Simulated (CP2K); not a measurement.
**C2H3ClO (acetyl chloride): BLYP-D3(BJ)/DZVP-MOLOPT-SR-GTH (core potential)**

What is the vertical ionisation energy of C2H3ClO (acetyl chloride) at BLYP-D3(BJ)/DZVP-MOLOPT-SR-GTH (core potential)? 

The calculation is run with CP2K 2026.2.

1 further run of the same task is left out (set aside as unsound or not needed).

**What was measured.**

NIST CCCBDB quotes, for the gas: dipole moment 2.72 D.

The runs below are set against these values where they give the same quantity.

## (1) The structure to begin with

C2H3ClO: 7 atoms, total charge 0, spin state singlet. SMILES: `CC(=O)Cl`. The coordinates come from a PBE0-D4/def2-TZVP relaxation.

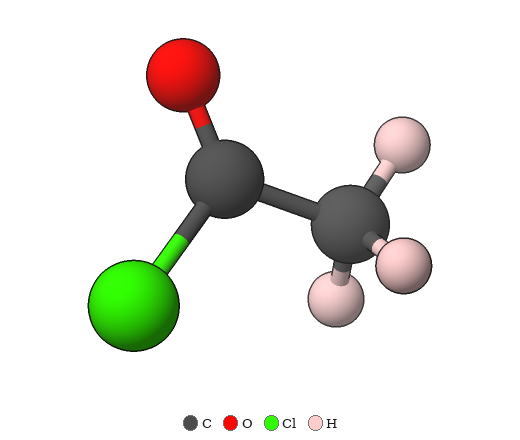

The structure, seen from a chosen angle (carbon dark grey, oxygen red, chlorine green, hydrogen pink).

## (2) A single-point energy at BLYP-D3(BJ)/DZVP-MOLOPT-SR-GTH (core potential)

molecule.xyz reads:

```xyz
7

C      0.144710     0.666770     0.108700
C      0.017280    -0.815930     0.021550
O      0.681540    -1.630880     0.555040
Cl    -1.337090    -1.306820    -1.047030
H      0.973300     0.921250     0.767410
H     -0.788440     1.089970     0.484050
H      0.308710     1.075650    -0.889730
```

run.inp reads:

```
&global
  project_name run
  run_type ENERGY
  print_level MEDIUM
&end global

&force_eval
  method QUICKSTEP
  &dft
    basis_set_file_name BASIS_MOLOPT
    potential_file_name GTH_POTENTIALS
    &qs
      method GPW
      eps_default 1.0E-10
    &end qs
    &mgrid
      cutoff 400
      rel_cutoff 50
      ngrids 4
    &end mgrid
    &poisson
      periodic NONE
      poisson_solver MULTIPOLE
    &end poisson
    &scf
      scf_guess ATOMIC
      eps_scf 1.0E-06
      max_scf 40
      &ot
        minimizer DIIS
        preconditioner FULL_SINGLE_INVERSE
      &end ot
      &outer_scf
        eps_scf 1.0E-06
        max_scf 5
      &end outer_scf
    &end scf
    # functional
    &xc
      &xc_functional BLYP
      &end xc_functional
      &vdw_potential
        potential_type PAIR_POTENTIAL
        &pair_potential
          type DFTD3(BJ)
          parameter_file_name dftd3.dat
          reference_functional BLYP
          r_cutoff 15
        &end pair_potential
      &end vdw_potential
    &end xc
    &print
      &moments
        periodic F
        reference COM
        max_moment 1
      &end moments
      &mo_cubes
        nlumo 3
        nhomo -1
        write_cube F
      &end mo_cubes
      &hirshfeld OFF
      &end hirshfeld
    &end print
  &end dft
  &subsys
    &cell
      abc 9.3 9.7 8.8
      periodic NONE
    &end cell
    &topology
      coord_file_name molecule.xyz
      coord_file_format XYZ
      &center_coordinates
      &end center_coordinates
    &end topology
    &kind C
      basis_set DZVP-MOLOPT-SR-GTH-q4
      potential GTH-BLYP-q4
    &end kind
    &kind O
      basis_set DZVP-MOLOPT-SR-GTH-q6
      potential GTH-BLYP-q6
    &end kind
    &kind Cl
      basis_set DZVP-MOLOPT-SR-GTH-q7
      potential GTH-BLYP-q7
    &end kind
    &kind H
      basis_set DZVP-MOLOPT-SR-GTH-q1
      potential GTH-BLYP-q1
    &end kind
  &end subsys
&end force_eval
```

Started as:

```sh
$ OMP_NUM_THREADS=1 cp2k.psmp run.inp > run.out
```

Output:

```text
CP2K| version string:                                       CP2K version 2026.2
[...]
 GLOBAL| Method name                                                        CP2K
[...]
 GLOBAL| Run type                                                         ENERGY
[...]
 DFT| Spin restricted Kohn-Sham (RKS) calculation                            RKS
 DFT| Multiplicity                                                             1
[...]
 DFT| Charge                                                                   0
[...]
 FUNCTIONAL| BECKE88:
 FUNCTIONAL| LYP:
[...]
 QS| Method:                                                                 GPW
[...]
 QS| Density cutoff [a.u.]:                                                200.0
[...]
 QS| Relative density cutoff [a.u.]:                                        25.0
[...]
                             - Atoms:                                          7
[...]
                             - Spherical basis functions:                     67
[...]
 Number of electrons:                                                         24
[...]
     1 OT DIIS     0.80E-01    0.6     0.16597050       -41.4934188746 -4.15E+01
[...]
    30 OT DIIS     0.80E-01    0.6     0.00000096       -44.0790833140 -1.90E-10
  *** SCF run converged in    30 steps ***
[...]
  Overlap energy of the core charge distribution:               0.00000188667771
  Self energy of the core charge distribution:               -106.36683608599738
  Core Hamiltonian energy:                                     29.56717869767308
  Hartree energy:                                              43.58588221388786
  Exchange-correlation energy:                                -10.85507661351727
  Dispersion energy:                                           -0.01023341272715
  Total energy:                                               -44.07908331400316
[...]
                     Mulliken Population Analysis
 #  Atom  Element  Kind  Atomic population                           Net charge
       1     C        1          4.217339                             -0.217339
       2     C        1          3.767209                              0.232791
       3     O        2          6.204454                             -0.204454
       4     Cl       3          7.063551                             -0.063551
       5     H        4          0.919276                              0.080724
       6     H        4          0.914099                              0.085901
       7     H        4          0.914071                              0.085929
 # Total charge                             24.000000                 -0.000000
[...]
  Dipole moment [Debye]
    X= -0.3935587E-01 Y=  0.2655269E+01 Z= -0.5499948E-01  Total=      2.6561301
[...]
 HOMO - LUMO gap [eV] :    5.011146
 ENERGY| Total FORCE_EVAL ( QS ) energy [hartree]            -44.079083314003157
[...]
```

Run time: 19 s. Hardware: 1 thread of Arm Neoverse V2, shared host; peak memory 0.69 GiB.

## (3) The doublet cation at the same level

qs.inp reads:

```
&GLOBAL
  PROJECT_NAME qs
  RUN_TYPE ENERGY
  PRINT_LEVEL MEDIUM
&END GLOBAL

&FORCE_EVAL
  METHOD QUICKSTEP
  &DFT
    BASIS_SET_FILE_NAME BASIS_MOLOPT
    POTENTIAL_FILE_NAME GTH_POTENTIALS
    CHARGE 1
    MULTIPLICITY 2
    UKS T
    &QS
      METHOD GPW
      EPS_DEFAULT 1.0E-10
    &END QS
    &MGRID
      CUTOFF 400
      REL_CUTOFF 50
      NGRIDS 4
    &END MGRID
    &POISSON
      PERIODIC NONE
      POISSON_SOLVER MULTIPOLE
    &END POISSON
    &SCF
      SCF_GUESS ATOMIC
      EPS_SCF 1.0E-06
      MAX_SCF 50
      &OT
        MINIMIZER DIIS
        PRECONDITIONER FULL_ALL
      &END OT
      &OUTER_SCF
        EPS_SCF 1.0E-06
        MAX_SCF 8
      &END OUTER_SCF
    &END SCF
    &XC
      &XC_FUNCTIONAL BLYP
      &END XC_FUNCTIONAL
      &VDW_POTENTIAL
        POTENTIAL_TYPE PAIR_POTENTIAL
        &PAIR_POTENTIAL
          TYPE DFTD3(BJ)
          PARAMETER_FILE_NAME dftd3.dat
          REFERENCE_FUNCTIONAL BLYP
          R_CUTOFF 15
        &END PAIR_POTENTIAL
      &END VDW_POTENTIAL
    &END XC
    &PRINT
      &MOMENTS
        PERIODIC F
        REFERENCE COM
        MAX_MOMENT 1
      &END MOMENTS
      &MO_CUBES
        NLUMO 1
        NHOMO -1
        WRITE_CUBE F
      &END MO_CUBES
      &HIRSHFELD OFF
      &END HIRSHFELD
    &END PRINT
  &END DFT
  &SUBSYS
    &CELL
      ABC 9.3 9.7 8.8
      PERIODIC NONE
    &END CELL
    &COORD
      UNIT bohr
      C      0.2734623     1.2600127     0.2054132
      C      0.0326545    -1.5418842     0.0407236
      O      1.2879239    -3.0819165     1.0488736
      Cl    -2.5267339    -2.4695319    -1.9785999
      H      1.8392704     1.7409102     1.4501947
      H     -1.4899357     2.0597448     0.9147219
      H      0.5833774     2.0326839    -1.6813460
    &END COORD
    &TOPOLOGY
      &CENTER_COORDINATES
      &END CENTER_COORDINATES
    &END TOPOLOGY
    &KIND C
      BASIS_SET DZVP-MOLOPT-SR-GTH-q4
      POTENTIAL GTH-BLYP-q4
    &END KIND
    &KIND O
      BASIS_SET DZVP-MOLOPT-SR-GTH-q6
      POTENTIAL GTH-BLYP-q6
    &END KIND
    &KIND Cl
      BASIS_SET DZVP-MOLOPT-SR-GTH-q7
      POTENTIAL GTH-BLYP-q7
    &END KIND
    &KIND H
      BASIS_SET DZVP-MOLOPT-SR-GTH-q1
      POTENTIAL GTH-BLYP-q1
    &END KIND
  &END SUBSYS
&END FORCE_EVAL
```

Started as:

```sh
$ OMP_NUM_THREADS=1 cp2k.psmp qs.inp > qs.out
```

Output:

```text
CP2K| version string:                                       CP2K version 2026.2
[...]
 GLOBAL| Method name                                                        CP2K
[...]
 GLOBAL| Run type                                                         ENERGY
[...]
 DFT| Spin unrestricted (spin-polarized) Kohn-Sham calculation               UKS
 DFT| Multiplicity                                                             2
[...]
 DFT| Charge                                                                   1
[...]
 FUNCTIONAL| BECKE88:
 FUNCTIONAL| LYP:
[...]
 QS| Method:                                                                 GPW
[...]
 QS| Density cutoff [a.u.]:                                                200.0
[...]
 QS| Relative density cutoff [a.u.]:                                        25.0
[...]
                             - Atoms:                                          7
[...]
                             - Spherical basis functions:                     67
[...]
 Number of electrons:                                                         12
[...]
     1 OT DIIS     0.15E+00    1.1     0.10358983       -41.3993424474 -4.14E+01
[...]
     6 OT DIIS     0.15E+00    1.2     0.00000087       -43.6926065135 -9.72E-09
  *** SCF run converged in     6 steps ***
[...]
  Overlap energy of the core charge distribution:               0.00000188667873
  Self energy of the core charge distribution:               -106.36683608599738
  Core Hamiltonian energy:                                     29.06013283250839
  Hartree energy:                                              44.10300455166462
  Exchange-correlation energy:                                -10.47867628553702
  Dispersion energy:                                           -0.01023341279191
  Total energy:                                               -43.69260651347456
[...]
                     Mulliken Population Analysis
 #  Atom  Element  Kind  Atomic population (alpha,beta) Net charge  Spin moment
       1     C        1         2.090073     2.010386    -0.100459     0.079688
       2     C        1         1.830062     1.896746     0.273192    -0.066684
       3     O        2         3.242345     2.641337     0.116318     0.601008
       4     Cl       3         3.508201     3.138783     0.353016     0.369418
       5     H        4         0.444225     0.445495     0.110280    -0.001271
       6     H        4         0.442593     0.433601     0.123805     0.008992
       7     H        4         0.442501     0.433651     0.123848     0.008850
 # Total charge and spin       12.000000    11.000000     1.000000     1.000000
[...]
  Dipole moment [Debye]
    X=  0.5343108E+00 Y=  0.2796967E+01 Z=  0.3973056E+00  Total=      2.8751282
[...]
 HOMO - LUMO gap [eV] :    0.476511
 ENERGY| Total FORCE_EVAL ( QS ) energy [hartree]            -43.692606513474558
[...]
```

Wall time 69 s (1 thread of Arm Neoverse V2, shared host); peak memory 0.88 GiB.

## (4) Results

At BLYP-D3(BJ)/DZVP-MOLOPT-SR-GTH (core potential):

| quantity | value |
| --- | --- |
| singlet C2H3ClO: total energy | -44.07908 Eh |
| singlet C2H3ClO: dipole moment | 2.66 D |
| singlet C2H3ClO: HOMO energy | -6.84 eV |
| singlet C2H3ClO: LUMO energy | -1.83 eV |
| singlet C2H3ClO: HOMO–LUMO gap | 5.01 eV |
| singlet C2H3ClO: dispersion energy | -26.87 kJ/mol |
| doublet cation: total energy | -43.69261 Eh |
| doublet cation: HOMO energy (highest over α and β) | -14.60 eV |
| doublet cation: LUMO energy (lowest over α and β) | -14.13 eV |
| doublet cation: dispersion energy | -26.87 kJ/mol |
| doublet cation: ⟨S²⟩ | 0.757 |
| vertical ionisation energy (to the doublet cation) | 10.517 eV |

**Reading.** The vertical ionisation energy comes to 10.52 eV (1015 kJ/mol). −ε(HOMO) before ionisation, 6.84 eV, is 3.68 eV below this ionisation energy. At BLYP-D3(BJ)/DZVP-MOLOPT-SR-GTH: The measured dipole moment is 2.72 D (NIST CCCBDB); the computed value is 0.06 D (2.3 %) too low.
